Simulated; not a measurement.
Run report: CH4BrFSi, molecular dynamics (part 1 of 2)

The run: molecular dynamics of CH4BrFSi. Method and program: RKS BLYP/6-31G*.

The geometry comes from this level: PBE0-D4/def2-TZVP. Figures and captions count atoms from 1; the log counts them from 0 in places.

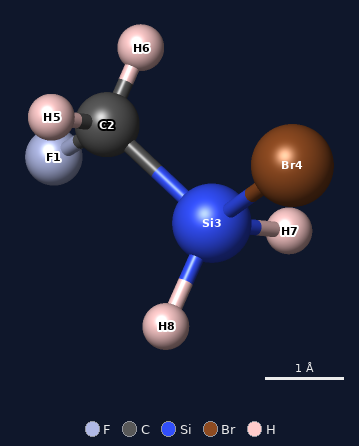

Fig. 1: The input geometry (ball-and-stick view, seen at a tilt; atoms are numbered from 1 in the order of the input). Bond lengths as drawn: Br–Si 2.22 Å, C–F 1.39 Å, C–H 1.09 Å, C–Si 1.89 Å and H–Si 1.48 Å.

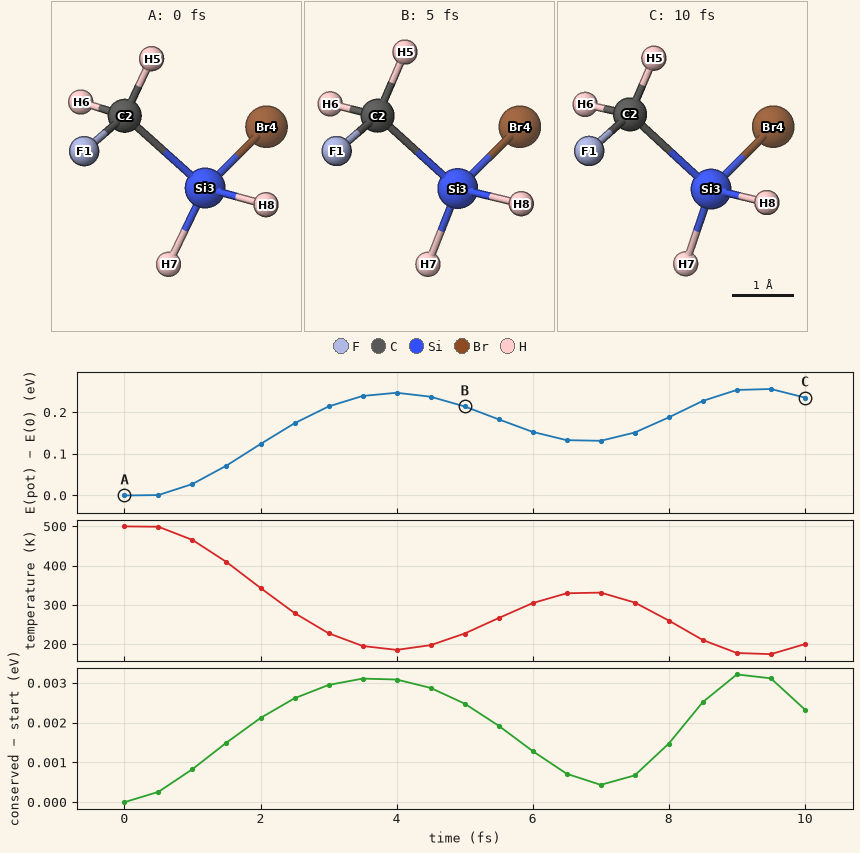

Fig. 2: Frames of the molecular dynamics (ball-and-stick, seen at a tilt) above the curves, on which the letters mark them. The trajectory kept here has 21 frames over 10 fs. The temperature starts at 500 K, ranges from 175 to 500 K and averages 254 K over the second half. The potential energy ends 0.235 eV above its first value. The conserved quantity stays within 0.0032 eV. After an unweighted best fit of the last frame on the first, the root-mean-square displacement is 0.11 Å, and H7 has moved furthest (0.25 Å).

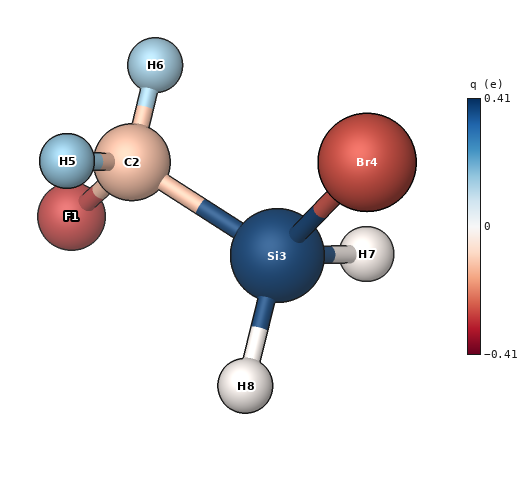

Fig. 3: Mulliken charges, as the colour of each atom (ball-and-stick view, seen at a tilt; atoms are numbered from 1 in the order of the input). By element: F −0.28, C −0.13, Si +0.39, Br −0.26 and H −0.03 to +0.17 e.

The input that produced these results follows, with the program's output.

The input:
```yaml
crystal:
  periodic: [false, false, false]
  atoms:
    - {symbol: F, position_ang: [-0.825618, 1.788114, 0.310696]}
    - {symbol: C, position_ang: [0.170665, 0.964144, -0.200939]}
    - {symbol: Si, position_ang: [-0.233215, -0.831732, 0.223197]}
    - {symbol: Br, position_ang: [1.404138, -2.068511, -0.629457]}
    - {symbol: H, position_ang: [1.130278, 1.265266, 0.230864]}
    - {symbol: H, position_ang: [0.224723, 1.111104, -1.284205]}
    - {symbol: H, position_ang: [-1.512074, -1.248833, -0.394853]}
    - {symbol: H, position_ang: [-0.266797, -1.036752, 1.688898]}
basis:
  gaussian: {orbitals: "6-31G*"}
hamiltonian: {xc: {name: BLYP}}
md: {timestep: 0.5 fs, n_steps: 20, ensemble: nvt_nose_hoover, temperature: 500, initial_velocities: maxwell_boltzmann, seed: 480}
```

Launch command:
```bash
dft run in.yaml --threads 4 --pin off --events-out ev --progress --plain --max-ram 10444MiB
```

Log:
```
Functional definition: BLYP
  name "BLYP"
  cite "Becke, Phys. Rev. A 38, 3098 (1988) doi:10.1103/PhysRevA.38.3098"
  cite "Lee, Yang & Parr, Phys. Rev. B 37, 785 (1988) doi:10.1103/PhysRevB.37.785"
  parameter beta = 0.0042
  parameter a = 0.04918
  parameter b = 0.132
  parameter c = 0.2533
  parameter d = 0.349
  exchange = b88_x(beta = beta)
  correlation = lyp_c(a = a, b = b, c = c, d = d)
1031 factors; their error is unknown
mean field evaluation 1: about -81731.4624 eV, gradient 3.7e1 eV
mean field evaluation 2: about -81728.6654 eV, gradient 4.9e1 eV
mean field evaluation 4: about -81734.6054 eV, gradient 1.9e0 eV
mean field evaluation 8: about -81734.6125 eV, gradient 3.9e-2 eV
mean field evaluation 16: about -81734.5458 eV, gradient 4.2e-5 eV
mean field -81734.54576010 eV, -3003.6891550186 hartree, gradient 4.2e-5 eV, S^2 0.000000; 0 other end points of the search recorded, 0 dependent functions left out
the calculation of the forces begins
reference -81734.54605607 eV, -3003.6891658955 hartree; 34, 34 occupied and 58, 58 virtual orbitals, 1031 factors
md step     0: t =     0.00 fs  T =   500.0 K  F+E_penalty+E_count = -81734.54576010 eV  E_kin = 0.387780 eV  conserved = -81734.15798010 eV  (26 SCF iters)
these checks for a lower state are left out or cut short: starts, cluster_reference, orbital_swaps, neighbouring_geometries, increment
1031 factors; their error is unknown
mean field -81734.54479738 eV, -3003.6891196394 hartree, gradient 5.2e-6 eV, S^2 0.000000; 0 other end points of the search recorded, 0 dependent functions left out
[... from here on the field's lines of each further geometry are left out, up to the last ...]
md step     1: t =     0.50 fs  T =   499.1 K  F+E_penalty+E_count = -81734.54479738 eV  E_kin = 0.387077 eV  conserved = -81734.15772019 eV  (31 SCF iters)
md step     2: t =     1.00 fs  T =   465.5 K  F+E_penalty+E_count = -81734.51819266 eV  E_kin = 0.361044 eV  conserved = -81734.15714882 eV  (31 SCF iters)
md step     3: t =     1.50 fs  T =   409.4 K  F+E_penalty+E_count = -81734.47397342 eV  E_kin = 0.317494 eV  conserved = -81734.15648118 eV  (31 SCF iters)
md step     4: t =     2.00 fs  T =   343.3 K  F+E_penalty+E_count = -81734.42210249 eV  E_kin = 0.266247 eV  conserved = -81734.15586093 eV  (31 SCF iters)
md step     5: t =     2.50 fs  T =   279.5 K  F+E_penalty+E_count = -81734.37213173 eV  E_kin = 0.216779 eV  conserved = -81734.15536546 eV  (31 SCF iters)
md step     6: t =     3.00 fs  T =   228.0 K  F+E_penalty+E_count = -81734.33184414 eV  E_kin = 0.176836 eV  conserved = -81734.15503027 eV  (31 SCF iters)
md step     7: t =     3.50 fs  T =   195.6 K  F+E_penalty+E_count = -81734.30657114 eV  E_kin = 0.151736 eV  conserved = -81734.15487030 eV  (31 SCF iters)
md step     8: t =     4.00 fs  T =   185.7 K  F+E_penalty+E_count = -81734.29887213 eV  E_kin = 0.144030 eV  conserved = -81734.15489304 eV  (31 SCF iters)
md step     9: t =     4.50 fs  T =   197.7 K  F+E_penalty+E_count = -81734.30838015 eV  E_kin = 0.153348 eV  conserved = -81734.15510423 eV  (31 SCF iters)
md step    10: t =     5.00 fs  T =   227.4 K  F+E_penalty+E_count = -81734.33174652 eV  E_kin = 0.176346 eV  conserved = -81734.15550046 eV  (31 SCF iters)
md step    11: t =     5.50 fs  T =   266.7 K  F+E_penalty+E_count = -81734.36277250 eV  E_kin = 0.206854 eV  conserved = -81734.15605553 eV  (31 SCF iters)
md step    12: t =     6.00 fs  T =   304.9 K  F+E_penalty+E_count = -81734.39295369 eV  E_kin = 0.236446 eV  conserved = -81734.15669379 eV  (31 SCF iters)
md step    13: t =     6.50 fs  T =   329.8 K  F+E_penalty+E_count = -81734.41280865 eV  E_kin = 0.255789 eV  conserved = -81734.15726474 eV  (31 SCF iters)
md step    14: t =     7.00 fs  T =   331.5 K  F+E_penalty+E_count = -81734.41432855 eV  E_kin = 0.257096 eV  conserved = -81734.15754369 eV  (31 SCF iters)
md step    15: t =     7.50 fs  T =   306.2 K  F+E_penalty+E_count = -81734.39441590 eV  E_kin = 0.237490 eV  conserved = -81734.15730460 eV  (31 SCF iters)
md step    16: t =     8.00 fs  T =   260.4 K  F+E_penalty+E_count = -81734.35804219 eV  E_kin = 0.201980 eV  conserved = -81734.15650549 eV  (27 SCF iters)
md step    17: t =     8.50 fs  T =   210.8 K  F+E_penalty+E_count = -81734.31845480 eV  E_kin = 0.163496 eV  conserved = -81734.15546055 eV  (30 SCF iters)
md step    18: t =     9.00 fs  T =   177.8 K  F+E_penalty+E_count = -81734.29212173 eV  E_kin = 0.137911 eV  conserved = -81734.15476485 eV  (30 SCF iters)
md step    19: t =     9.50 fs  T =   174.8 K  F+E_penalty+E_count = -81734.28985718 eV  E_kin = 0.135600 eV  conserved = -81734.15486319 eV  (30 SCF iters)
the calculation of the forces begins
reference -81734.31065138 eV, -3003.6805149326 hartree; 34, 34 occupied and 58, 58 virtual orbitals, 1031 factors
1031 factors; their error is unknown
mean field evaluation 192: about -81734.3104 eV, gradient 3.5e-4 eV
mean field -81734.31035725 eV, -3003.6805041234 hartree, gradient 2.8e-5 eV, S^2 0.000000; 1 other end points of the search recorded, 0 dependent functions left out
the calculation of the forces begins
reference -81734.31065138 eV, -3003.6805149326 hartree; 34, 34 occupied and 58, 58 virtual orbitals, 1031 factors
md step    20: t =    10.00 fs  T =   200.3 K  F+E_penalty+E_count = -81734.31035725 eV  E_kin = 0.155374 eV  conserved = -81734.15564847 eV  (27 SCF iters)
Total energy: -81734.31065138 eV, -3003.6805149326 hartree
Atom 0 at    -0.836973     1.823321     0.326273 Å, force    -0.003408     0.204589     0.431007 eV/Å
Atom 1 at     0.179835     0.997164    -0.197820 Å, force    -2.772541    -1.165439    -0.946569 eV/Å
Atom 2 at    -0.247780    -0.837186     0.223834 Å, force     0.120682     0.135156    -0.899187 eV/Å
Atom 3 at     1.409775    -2.078083    -0.631217 Å, force     0.726094    -0.338827    -0.100659 eV/Å
Atom 4 at     1.125258     1.270672     0.121224 Å, force     2.305263     0.759517     1.208185 eV/Å
Atom 5 at     0.162765     1.134136    -1.268363 Å, force     0.081778     0.043438    -0.943227 eV/Å
Atom 6 at    -1.380586    -1.525032    -0.486146 Å, force    -0.244163     0.592623     0.329440 eV/Å
Atom 7 at    -0.267595    -0.935292     1.665023 Å, force    -0.213705    -0.231057     0.921010 eV/Å
Dipole moment:    -0.055026     0.130224     0.009664 e Å
```

Trajectory as extended XYZ (Å, eV, eV/Å), 21 frames, from step=0 to step=20:
```
8
Properties=species:S:1:pos:R:3:forces:R:3 step=0 time_fs=0.0 energy=-81734.54576 temperature=500.0
F    -0.8256    1.7881    0.3107   -0.7448   0.4902   0.3952
C     0.1707    0.9641   -0.2009    0.3005  -0.0651  -0.1730
Si   -0.2332   -0.8317    0.2232   -0.3369   0.0269   0.1986
Br    1.4041   -2.0685   -0.6295    0.5683  -0.4973  -0.2890
H     1.1303    1.2653    0.2309    0.3897   0.0682   0.0832
H     0.2247    1.1111   -1.2842    0.1073   0.0201  -0.3893
H    -1.5121   -1.2488   -0.3949   -0.2190  -0.0347  -0.0418
H    -0.2668   -1.0368    1.6889   -0.0650  -0.0085   0.2159
8
Properties=species:S:1:pos:R:3:forces:R:3 step=1 time_fs=0.5 energy=-81734.54480 temperature=499.1
F    -0.8255    1.7893    0.3108   -0.7369   0.5022   0.4383
C     0.1687    0.9651   -0.1995    0.9129   0.1704  -0.1620
Si   -0.2338   -0.8318    0.2224   -0.2743  -0.0365   0.5127
Br    1.4042   -2.0689   -0.6295    0.5815  -0.4863  -0.2813
H     1.1545    1.2739    0.2337   -0.2948  -0.1501  -0.2047
H     0.2163    1.1159   -1.2895    0.1363  -0.0242  -0.1760
H    -1.5015   -1.2688   -0.4037   -0.2454  -0.0019  -0.0210
H    -0.2633   -1.0328    1.7071   -0.0792   0.0266  -0.1061
8
Properties=species:S:1:pos:R:3:forces:R:3 step=2 time_fs=1.0 energy=-81734.51819 temperature=465.5
F    -0.8255    1.7905    0.3109   -0.7219   0.5096   0.4769
C     0.1669    0.9660   -0.1981    1.4034   0.3717  -0.2114
Si   -0.2344   -0.8319    0.2216   -0.2232  -0.0971   0.7901
Br    1.4043   -2.0692   -0.6295    0.5943  -0.4750  -0.2730
H     1.1781    1.2822    0.2360   -0.8654  -0.3308  -0.4308
H     0.2083    1.1206   -1.2952    0.1660  -0.0690   0.0413
H    -1.4915   -1.2888   -0.4126   -0.2589   0.0353   0.0055
H    -0.2600   -1.0289    1.7251   -0.0942   0.0553  -0.3986
8
Properties=species:S:1:pos:R:3:forces:R:3 step=3 time_fs=1.5 energy=-81734.47397 temperature=409.4
F    -0.8255    1.7918    0.3111   -0.7016   0.5134   0.5116
C     0.1655    0.9671   -0.1968    1.7659   0.5323  -0.3047
Si   -0.2351   -0.8320    0.2208   -0.1842  -0.1536   1.0228
Br    1.4045   -2.0696   -0.6296    0.6070  -0.4638  -0.2644
H     1.1996    1.2897    0.2373   -1.3126  -0.4707  -0.5942
H     0.2006    1.1252   -1.3008    0.1955  -0.1120   0.2452
H    -1.4821   -1.3088   -0.4215   -0.2601   0.0773   0.0375
H    -0.2570   -1.0248    1.7421   -0.1097   0.0771  -0.6538
8
Properties=species:S:1:pos:R:3:forces:R:3 step=4 time_fs=2.0 energy=-81734.42210 temperature=343.3
F    -0.8257    1.7932    0.3114   -0.6775   0.5144   0.5429
C     0.1643    0.9682   -0.1955    2.0107   0.6512  -0.4220
Si   -0.2357   -0.8321    0.2202   -0.1573  -0.2051   1.2076
Br    1.4046   -2.0700   -0.6296    0.6197  -0.4529  -0.2555
H     1.2179    1.2960    0.2371   -1.6435  -0.5720  -0.7012
H     0.1934    1.1295   -1.3058    0.2235  -0.1514   0.4218
H    -1.4734   -1.3285   -0.4303   -0.2504   0.1237   0.0744
H    -0.2542   -1.0205    1.7575   -0.1252   0.0921  -0.8679
```

Run time: the run behind this (8 atoms in its input) needed 20 s (wall time) on 4 threads of Arm Neoverse V1. The host was shared with other jobs. The program was a development build.
